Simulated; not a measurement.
**Run report: RbLaS₂, single-point calculation**

System: RbLaS₂ (4 atoms in the cell).
Method: DFT, PBE, all-electron LAPW, no spin polarisation.

The structure derives from an entry of the Crystallography Open Database. Figures and captions count atoms from 1; the log counts them from 0 in places.

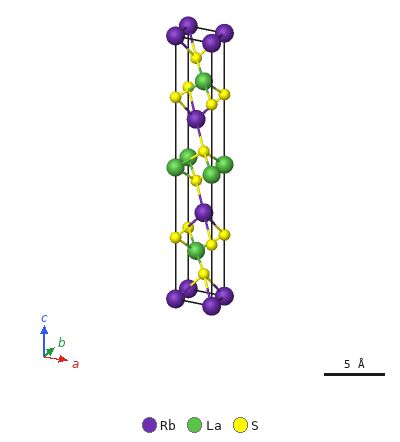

**Figure 1.** The structure (ball-and-stick view of the cell 3 times as large as that of the calculation, set on its symmetry axes, seen slightly off an axis). An atom can appear more than once, as a periodic image. Near neighbours in the periodic cell (some may lie outside the picture): Rb has 6 S at 3.35 Å; La has 6 S at 2.89 Å; S has 3 La at 2.89 Å and 3 Rb at 3.35 Å.

**Input file**
```yaml
crystal:
  lattice:
    - [2.13373021298, 1.23190971284, 7.54164603654]
    - [-2.13373021298, 1.23190971284, 7.54164603654]
    - [0.0, -2.46381942568, 7.54164603654]
  atoms:
    - { symbol: Rb, position: [0.0, 0.0, 0.0] }
    - { symbol: La, position: [0.5, 0.5, 0.5] }
    - { symbol: S, position: [0.233034631068, 0.233034631068, 0.233034631068] }
    - { symbol: S, position: [0.766965368932, 0.766965368932, 0.766965368932] }
kpoints:
  mp_grid: { grid: [6, 6, 6] }
scf:
  occupations: { method: fixed }
hamiltonian:
  xc: pbe
  pseudopotentials: { kind: all_electron, lapw: { basis_error: 0.001 } }
output:
  forces: true
  stress: true
  eigenvalues: true
  eigenstates:
    nscf_kmesh: { grid: [10, 10, 10] }
    de_dk: true
    e_range: [-9, 12.52027459279]
  optics:
    e_range: [0, 20]
    de: 0.2
    sigma: 0.2
    bands: { spectra_wanted_up_to: 20 }
    nscf_kmesh: { grid: [10, 10, 10] }
checkpoint:
  write: ck
  write_wavefunctions: false
```

Launched with:
```bash
dft run input.yaml --threads 2 --pin off --max-ram 6144MiB --backend cpu --events-out ev --progress --plain --runs-dir out
```

**Output**
```
LAPW: plane waves up to 6.718 Å⁻¹, error target 1.0e-3 eV per atom; small_component_spin mean_spin; S in spheres of 1.335 Å, 14 of its electrons in bands, Dirac shells []; Rb in spheres of 1.551 Å, 25 of its electrons in bands, Dirac shells []; La in spheres of 1.551 Å, 29 of its electrons in bands, Dirac shells [] (how accurate: hamiltonian.pseudopotentials.lapw.basis_error, Limitations)
Engine: dft, x86_64-unknown-linux-gnu
Pseudopotentials: kind: all_electron
Pseudopotential: Rb, LAPW, valence charge 25, lapw/all_electron/scalar/gaussian/Rb, Koelling and Harmon's equation, gaussian nucleus
Pseudopotential: La, LAPW, valence charge 29, lapw/all_electron/scalar/gaussian/La, Koelling and Harmon's equation, gaussian nucleus
Pseudopotential: S, LAPW, valence charge 14, lapw/all_electron/scalar/gaussian/S, Koelling and Harmon's equation, gaussian nucleus
Functional definition: PBE
  parameter kappa = 0.804
  parameter beta = 0.06672455060314922
  exchange = pbe_x(kappa = kappa, mu = beta*pi^2/3)
  correlation = pbe_c(beta = beta)
davidson cushion auto → on  (no smearing: the cushion is to keep the highest requested band from converging to the state above it; pin scf.eigensolver.cushion to override)
Crystal: 4 atoms, lattice volume = 118.942 Å³
Basis set: ecut = 171.93142407781275 eV, 611 PW (Γ), FFT grids on a1−a3, a2−a3, a3, exchange–correlation at level 2
Bands: 50, of which v1, the nominal top of the filled ones, is band 41 counted from 1 (40 counted from 0)
Symmetry: 12 space group operations
Space group: R-3m (ITA 166), of the structure as read, at distance tolerance 4.9e-5 Å
k-points: 32 of 216
Non-local potential: Rb, projectors of the file, none
Non-local potential: La, projectors of the file, none
Non-local potential: S, projectors of the file, none
Initial density: superposition of atomic densities (chi_scale 0.1, normalization cell, long waves kept (reshape's long-wave potential 0.20 eV rms))
Initial wavefunctions: plane waves of lowest kinetic energy (no species holds an atomic orbital)
Functional: x = pbe(κ = 0.804, μ = 0.2195149727645171), c = pbe(β = 0.06672455060314922)
iter 1 solved again at ethr=3.81e-3 eV; its pass at ethr=1.00e-1 eV (dr2=3.13e0 eV) is discarded
SCF iter   1: F=—  HF=-333964.851387 eV  |F-HF|=—  |Δ(HF+E_count)|=         —  Δρ=3.16e-2  dr2=3.13e0  ethr=3.81e-3  ⟨swp⟩=2.0  Hψ=10208  notcnv=0
preconditioner: auto → Resta (q_TF=auto, 2.564 Å⁻¹)  ε∞=3.7  [insulator: Δε(μ)=3.498 eV  Ē_g=10.964 eV  n_scr=30 (ndim 8)  ℏωp=18.0 eV  f_vac=0.075  ε∞_Penn≈3.7]
SCF iter   2: F=—  HF=-333963.838356 eV  |F-HF|=—  |Δ(HF+E_count)|=    1.01e0  Δρ=1.36e-2  dr2=7.35e-1  ethr=3.81e-3  ⟨swp⟩=2.0  Hψ=4828  notcnv=0
SCF iter   3: F=—  HF=-333963.757979 eV  |F-HF|=—  |Δ(HF+E_count)|=   8.04e-2  Δρ=8.29e-3  dr2=2.19e-1  ethr=8.96e-4  ⟨swp⟩=2.7  Hψ=5169  notcnv=0  defer=1
iter 4 solved again at ethr=2.07e-5 eV; its pass at ethr=2.67e-4 eV (dr2=1.70e-2 eV) is discarded
SCF iter   4: F=—  HF=-333963.751829 eV  |F-HF|=—  |Δ(HF+E_count)|=         —  Δρ=2.24e-3  dr2=1.69e-2  ethr=2.07e-5  ⟨swp⟩=2.0  Hψ=8634  notcnv=0
the basis was enlarged: its passes take 328.9 KiB over the memory plan, 2 of 2 planned eigensolver slots
SCF iter   5: F=—  HF=-333963.755679 eV  |F-HF|=—  |Δ(HF+E_count)|=   3.85e-3  Δρ=8.13e-4  dr2=1.13e-3  ethr=2.07e-5  ⟨swp⟩=3.0  Hψ=5614  notcnv=0
SCF iter   6: F=—  HF=-333963.757189 eV  |F-HF|=—  |Δ(HF+E_count)|=   1.51e-3  Δρ=2.84e-4  dr2=1.64e-4  ethr=1.38e-6  ⟨swp⟩=3.7  Hψ=5704  notcnv=0
SCF iter   7: F=—  HF=-333963.757459 eV  |F-HF|=—  |Δ(HF+E_count)|=   2.70e-4  Δρ=1.07e-4  dr2=2.18e-5  ethr=2.00e-7  ⟨swp⟩=3.8  Hψ=5806  notcnv=0
SCF iter   8: F=—  HF=-333963.757535 eV  |F-HF|=—  |Δ(HF+E_count)|=   7.65e-5  Δρ=2.38e-5  dr2=1.11e-6  ethr=2.66e-8  ⟨swp⟩=4.0  Hψ=5916  notcnv=0
SCF iter   9: F=—  HF=-333963.757538 eV  |F-HF|=—  |Δ(HF+E_count)|=   2.54e-6  Δρ=9.22e-6  dr2=1.96e-7  ethr=1.35e-9  ⟨swp⟩=4.0  Hψ=5913  notcnv=0
SCF iter  10: F=—  HF=-333963.757538 eV  |F-HF|=—  |Δ(HF+E_count)|=   3.37e-7  Δρ=4.83e-6  dr2=6.62e-8  ethr=2.39e-10  ⟨swp⟩=3.9  Hψ=5754  notcnv=0
SCF iter  11: F=—  HF=-333963.757538 eV  |F-HF|=—  |Δ(HF+E_count)|=   7.34e-8  Δρ=1.89e-6  dr2=1.15e-8  ethr=8.07e-11  ⟨swp⟩=3.9  Hψ=5779  notcnv=0
SCF iter  12: F=—  HF=-333963.757538 eV  |F-HF|=—  |Δ(HF+E_count)|=   1.22e-8  Δρ=8.86e-7  dr2=2.09e-9  ethr=1.41e-11  ⟨swp⟩=3.6  Hψ=5733  notcnv=0
SCF iter  13: F=—  HF=-333963.757538 eV  |F-HF|=—  |Δ(HF+E_count)|=  2.33e-10  Δρ=2.19e-7  dr2=1.03e-10  ethr=9.73e-12 (applied; sched 2.55e-12)  ⟨swp⟩=3.1  Hψ=5465  notcnv=0
SCF iter  14: F=-333963.757538 eV  HF=-333963.757538 eV  |F-HF|=1.75e-10  |Δ(HF+E_count)|=  4.07e-10  Δρ=3.80e-8  dr2=4.06e-12  ethr=9.11e-12 (applied; sched 1.00e-12)  ⟨swp⟩=2.1  Hψ=5212  notcnv=0
SCF 1 converged in 14 iterations: F = -333963.757538 eV  dr2 = 4.06e-12
```

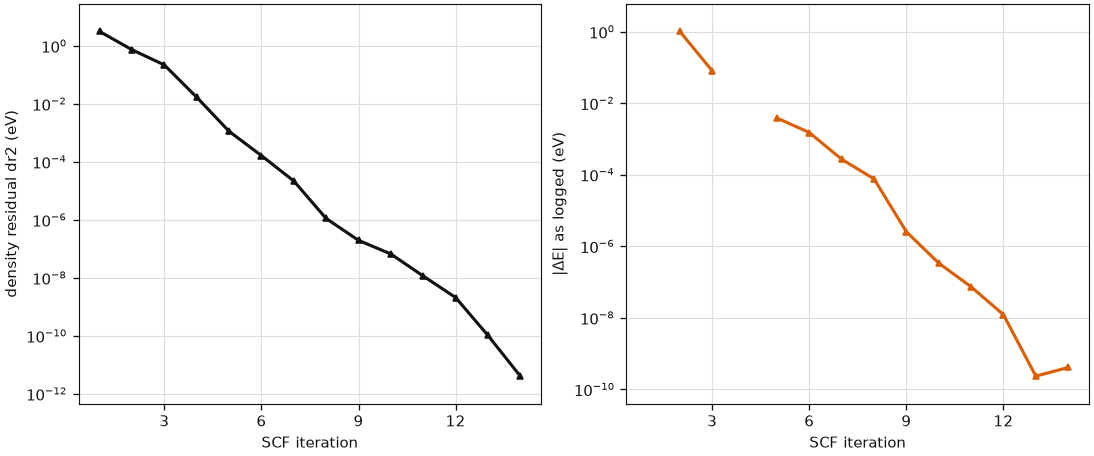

**Figure 2.** Convergence of the self-consistent field: density residual dr2 and size of the energy change against the SCF iteration. The residual falls at every step.

```
NSCF: frozen V_eff on 116 k-points
the basis was enlarged: its passes take 9.9 MiB over the memory plan, 2 of 2 planned eigensolver slots
NSCF: frozen V_eff on 1 k-points
NSCF: frozen V_eff on 1 k-points
NSCF: frozen V_eff on 1 k-points
NSCF: frozen V_eff on 116 k-points
SCF converged after 14 iterations
Free energy (F): -333963.757538 eV
Harris-Foulkes:  -333963.757538 eV  (|F-HF|=1.75e-10)
Internal energy: -333963.757538 eV  (E = F + TS)
E sigma→0 (E₀):  -333963.757538 eV
Fermi energy:    7.190923 eV
--- Per-component energies (eV) ---
  E_band       = -7201.451839
  E_kinetic    = 352063.415201
  E_xc         = -9694.457873
  E_electrostatic = -676332.714867  (all electrons and nuclei)
  E_smearing   = -0.000000  (= −TS)
  E_closure    = 0.000000  (closes the sum)
  E_atoms      = -333942.221071  (free atoms, spherical and without spin; not in F)
  Σ components = -333963.757538   (vs F -333963.757538, Δ=0.00e0)
  Basis errors (estimates in eV, not in F): energy 4.3e-4 per atom: plane waves 3.8e-4 (2.1e-4 summed), levels above the bands 0.0e0, relativity 3.0e-8, radial functions 4.5e-5, core shells 1.3e-6; eigenvalues (radial functions only) 3.0e-6; not estimated: angular momenta, meshes, grids; target (lapw.basis_error) 1.0e-3; muffin-tin radii S 1.335 Å, Rb 1.551 Å, La 1.551 Å
--- Forces (eV/Å), atoms counted from 1 ---
  atom   1  Rb     0.00000000     0.00000000    -0.00000000
  atom   2  La     0.00000000     0.00000000    -0.00000000
  atom   3  S      0.00000000    -0.00000000     0.13888599
  atom   4  S      0.00000000     0.00000000    -0.13888599
  max |Σ_I F_I| component: 0.00e0 eV/Å
--- Stress (GPa, compression-positive) ---
        2.214841       0.000000       0.000000
        0.000000       2.214841      -0.000000
        0.000000      -0.000000       2.062793
  P = ⅓ Tr σ = 2.1642 GPa (21.642 kbar)
--- Band table (eV; the first three rows and the last of 32) ---
  k-point 0: bands = ["-250.2786", "-210.9791", "-210.9791", "-210.9650", "-195.9577", "-195.9577", "-183.8818", "-183.8588", "-183.8588", "-140.7293", "-140.7293", "-140.7247", "-140.7247", "-140.7247", "-140.7247", "-90.1469", "-90.1469", "-90.1357", "-90.1357", "-90.1329", "-87.8859", "-87.8768", "-87.8768", "-87.8497", "-87.8497", "-23.5969", "-18.2088", "-7.6967", "-7.1884", "-7.1884", "-3.4241", "-3.0546", "-2.2189", "-2.2189", "-1.7188", "5.0261", "5.7435", "5.7435", "7.0056", "7.1909", "7.1909", "10.9671", "11.0173", "11.0173", "11.1586", "11.1856", "11.1856", "11.3984", "11.4723", "11.6431"]
  k-point 1: bands = ["-250.2786", "-210.9791", "-210.9791", "-210.9650", "-195.9577", "-195.9577", "-183.8818", "-183.8588", "-183.8588", "-140.7293", "-140.7293", "-140.7247", "-140.7247", "-140.7247", "-140.7247", "-90.1469", "-90.1469", "-90.1357", "-90.1357", "-90.1329", "-87.8859", "-87.8768", "-87.8768", "-87.8497", "-87.8497", "-23.5881", "-18.2021", "-7.6361", "-7.3866", "-7.2168", "-3.2480", "-3.0702", "-2.2459", "-2.2420", "-1.8563", "5.3020", "5.7809", "5.8657", "6.5550", "7.0429", "7.0640", "10.5859", "11.0366", "11.1168", "11.1938", "11.2350", "11.3081", "11.4219", "11.4589", "11.7199"]
  k-point 2: bands = ["-250.2786", "-210.9791", "-210.9791", "-210.9650", "-195.9577", "-195.9577", "-183.8818", "-183.8588", "-183.8588", "-140.7293", "-140.7293", "-140.7247", "-140.7247", "-140.7247", "-140.7247", "-90.1469", "-90.1469", "-90.1357", "-90.1357", "-90.1329", "-87.8859", "-87.8768", "-87.8768", "-87.8497", "-87.8497", "-23.5703", "-18.1885", "-7.7468", "-7.4853", "-7.2725", "-3.3380", "-2.8186", "-2.2875", "-2.2464", "-2.0558", "5.4532", "5.7579", "6.0355", "6.3059", "6.8838", "6.9564", "10.3967", "11.0102", "11.0247", "11.1274", "11.1662", "11.2144", "11.3300", "11.4879", "12.5645"]
  k-point 31: bands = ["-250.2786", "-210.9791", "-210.9791", "-210.9650", "-195.9577", "-195.9577", "-183.8818", "-183.8588", "-183.8588", "-140.7293", "-140.7293", "-140.7247", "-140.7247", "-140.7247", "-140.7247", "-90.1469", "-90.1469", "-90.1357", "-90.1357", "-90.1329", "-87.8859", "-87.8768", "-87.8768", "-87.8497", "-87.8497", "-23.5969", "-18.2089", "-7.6897", "-7.1884", "-7.1884", "-3.6983", "-2.5574", "-2.2191", "-2.2191", "-1.9656", "5.4640", "5.7958", "5.7958", "6.3154", "7.0850", "7.0850", "10.8250", "11.1097", "11.1097", "11.1697", "11.1697", "11.3980", "11.4293", "11.5001", "11.5942"]
--- Fermi surface from the table of eigenstates not read: on its mesh, or on one of the eight of every second point, the electrons fill whole bands (an insulator's do; a metal wants a denser output.eigenstates.nscf_kmesh) ---
```

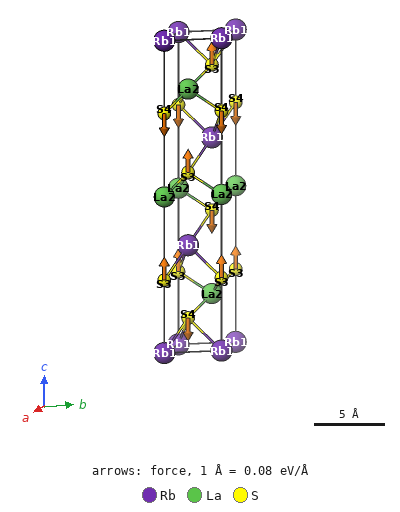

**Figure 3.** Forces on the atoms as orange arrows (ball-and-stick view of the cell 3 times as large as that of the calculation, set on its symmetry axes, seen slightly off an axis; atoms are numbered from 1 in the order of the input). The largest act on S3, S4 (0.14 eV/Å). The geometry is not a stationary point of this energy.

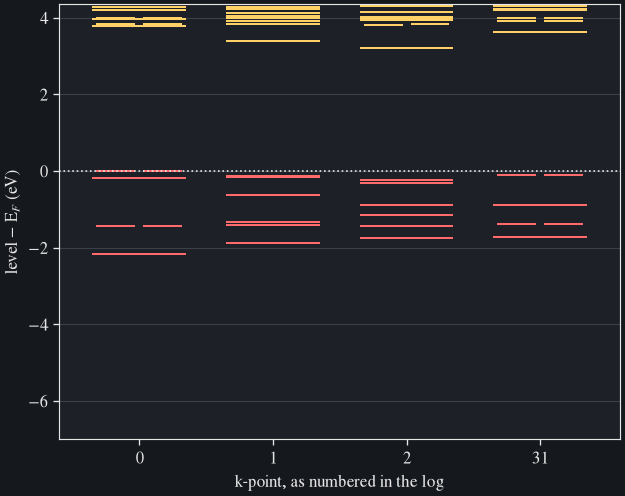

**Figure 4.** Kohn–Sham levels near the Fermi level (dotted) at the few k-points that the log prints; levels within 0.02 eV of each other stand side by side. Among these points the highest filled and lowest empty levels are 3.21 eV apart; the gap on the full mesh, 2.63 eV, has an edge at a point that isn't printed.

**Summary**

| quantity | value |
| --- | --- |
| outcome | converged |
| space group (tolerance 0.01 Å) | R-3m (166) |
| electrons in bands (core shells apart) | 82 |
| free energy | −333963.7575 eV |
| Fermi energy | 7.191 eV |
| gap on the k-point mesh | 2.63 eV |
| pressure | 2.16 GPa |
| largest force (length of the vector) | 0.139 eV/Å |
| hardware | 2 threads of Intel Xeon (Granite Rapids), 16 GiB of memory available, shared host |
| wall time | 92 s (CPU time 3 min) |
| peak memory | 0.84 GiB |

Settings chosen away from the usual ones: hamiltonian.xc = "pbe".
